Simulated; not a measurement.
# How the field shapes the ⁷³Ge line of Li₂GeF₆

Li₂GeF₆, tetragonal, space group P4₂/mnm (No. 136). The field gradients at the nuclei come from a PBEsol calculation by the program. ⁷³Ge has spin 9/2. Drawn is its central transition under fast spinning, to second order in the quadrupolar coupling, with 17 ppm of broadening; dotted lines mark the isotropic shift.

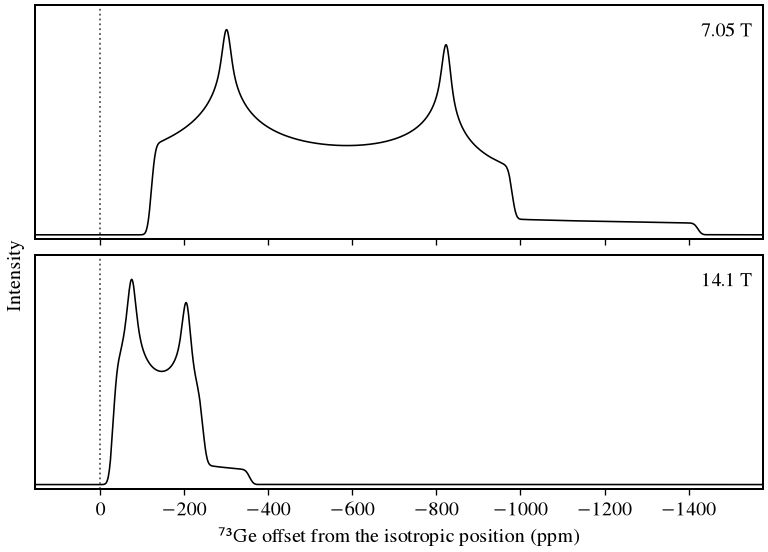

| site | neighbours | atoms in the computed cell | C_Q (MHz) | η |
| --- | --- | --- | --- | --- |
| Ge | six F at 1.81 Å | 2 | 6.69 | 0.22 |

One site gives one such line: its steps and horns come from crystallites in all orientations, not from several sites. The second-order effect pulls the line to the right of its isotropic position, the centre of gravity of Ge by 573.5 ppm at 7.05 T and by 143.4 ppm at 14.1 T. In ppm it falls with the square of the field, so the line also narrows by the same factor, 4.0. Whether Li₂GeF₆ takes this structure at room conditions isn't tested here.

Measured cost: 2.4 s on 4 threads of Arm Neoverse V1, shared host (SCF and fields at the nuclei, PBEsol, Li2GeF6, 18 atoms, k-mesh 4×4×2, cutoff 420 eV).
